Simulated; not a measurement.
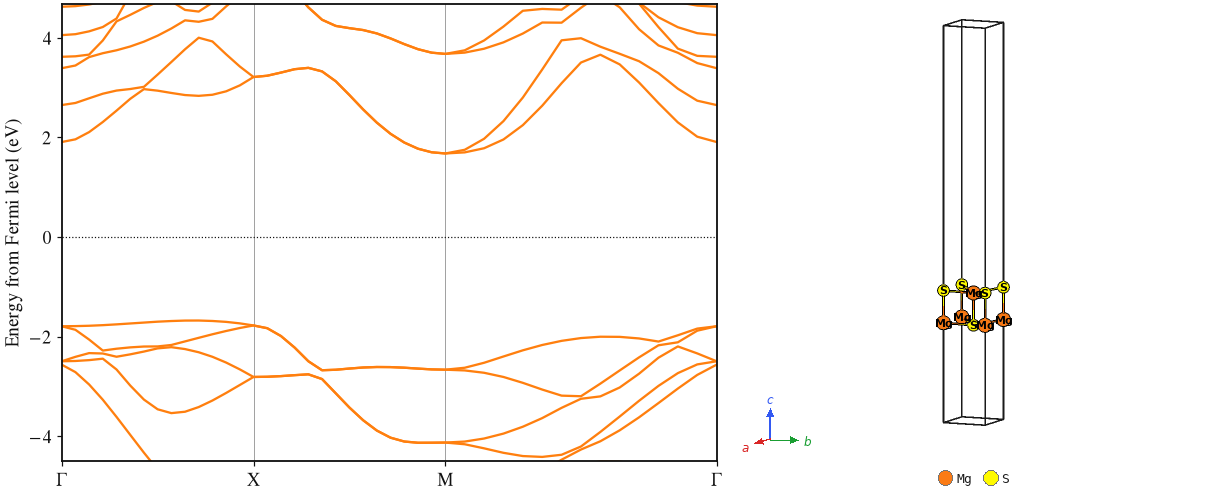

Band structure, beside the structure. Energies are counted from the Fermi level.

Structure: MgS (sheet), 4 atoms in the cell; a = 3.56 Å, b = 3.56 Å, c = 31.36 Å, α = 90.00°, β = 90.00°, γ = 90.00°.

Computed with an electronic-structure code: DFT PBEsol, scalar-relativistic, plane waves, PAW, no spin polarisation, 6×6×1 k mesh, 420 eV cutoff, Gaussian smearing of 0.02 eV.

### Metal, semiconductor or insulator, and what is the gap?

The material is gapped. The gap along this path is 3.35 eV and indirect, from the valence-band top between Γ and X to the conduction-band bottom at M; the smallest direct gap is 3.70 eV, at Γ.

### How much do the top valence band and the lowest conduction band disperse along the path?

The top valence band spans 1.0 eV and the lowest conduction band 2.0 eV.

### What are the direct gaps at M, X and Γ?

The direct gaps are 4.34 eV at M, 4.99 eV at X and 3.70 eV at Γ.

The structure is an invented one, so it need not be a known or stable phase.

Cost: the PBEsol single point behind this (4 atoms in its input) took 59 s of wall time on one thread of Arm Neoverse V2, with a peak memory of 0.55 GiB. The host was shared with other jobs. The program was a development build.
